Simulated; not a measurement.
**Cs₃Sb: density, localisation and related maps**

The calculation's input:

```
crystal:
  lattice:
    - [0.0, 4.6227803162, 4.6227803162]
    - [4.6227803162, 0.0, 4.6227803162]
    - [4.6227803162, 4.6227803162, 0.0]
  atoms:
    - { symbol: Cs, position: [0.75, 0.75, 0.75] }
    - { symbol: Cs, position: [0.25, 0.25, 0.25] }
    - { symbol: Cs, position: [0.5, 0.5, 0.5] }
    - { symbol: Sb, position: [0.0, 0.0, 0.0] }
kpoints:
  mp_grid: { grid: [6, 6, 6] }
scf:
  occupations: { method: fermi_dirac, width: 0.05 }
hamiltonian:
  xc: pbesol
  pseudopotentials: { kind: paw }
relax:
  f_tol: 0.002
  max_steps: 80
  cell: {}
output:
  forces: true
  stress: true
  write_density: true
  write_potential: true
  elf: true
  volumetric_format: npy
```

Run with:

```sh
dft run input.yaml --threads 1 --pin off --max-ram 3072MiB --backend cpu --events-out ev --progress --plain --runs-dir out
```

Below, planes, directions and counts refer to the conventional cell (a = 9.03 Å, b = 9.03 Å, c = 9.03 Å, α = 90.00°, β = 90.00°, γ = 90.00°).

The fields are those of the run's last geometry, not of the input's.

Space group Fm-3m; a structure from a database of computed crystals, not necessarily the ambient phase.

All numbers below come from DFT, PBEsol, PAW with the program's default frozen-core files, scalar-relativistic; relaxation of cell and atoms.

The density is the valence pseudo-density of a PAW calculation; it isn't the true density close to the nuclei.

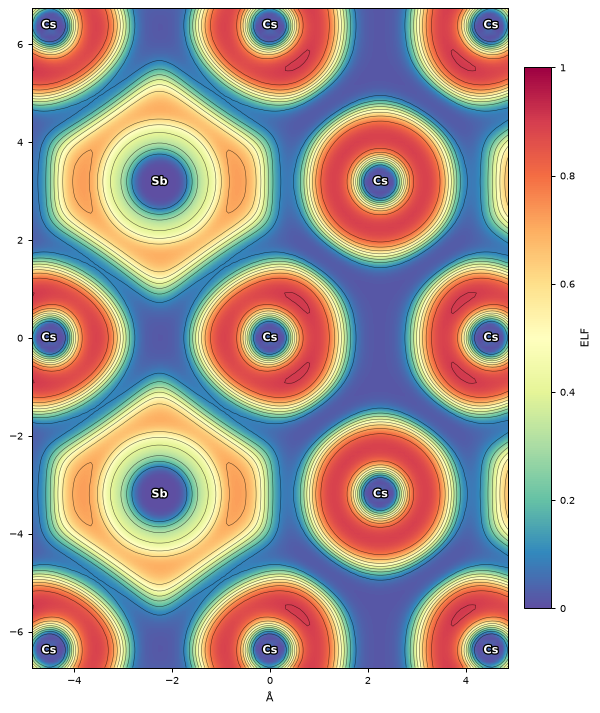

Figure 1. ELF on the (110) plane of the conventional cell.

**Describe what can be read from this map.**

- The plane passes through Cs and Sb nuclei.
- Cs–Sb (3.91 Å): the ELF peaks at about 0.65 in the valence shell of Sb, 1.5 Å from its nucleus, and drops to about 0.10 between the two atoms; no shared electron pair shows on this line.
- Cs–Sb (4.52 Å): the ELF peaks at about 0.70 in the valence shell of Sb, 1.6 Å from its nucleus, and drops to about 0.10 between the two atoms: no shared electron pair shows on this line.
- The features right at Cs lie inside the PAW spheres, where the map follows smoothed inner orbitals and isn't to be read closely.

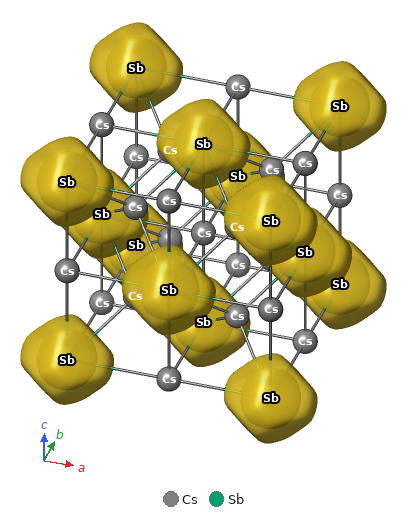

Figure 2. Isosurface of the ELF at 0.6 (yellow), seen at an oblique angle. Core shells and regions of very low density are left out. Sticks mark near contacts.

**Describe the localisation domains.**

The surface consists of four regions wrapped around Sb (the valence shell of each), counted in one cell of 16 atoms. Regions shared between cells count once.

The PBEsol relaxation behind this (4 atoms in its input) took 28 s of wall time on one thread of Intel Xeon Platinum 8259CL (Skylake/Cascade Lake), with a peak memory of 0.52 GiB. The host was shared, and the program was a development build.
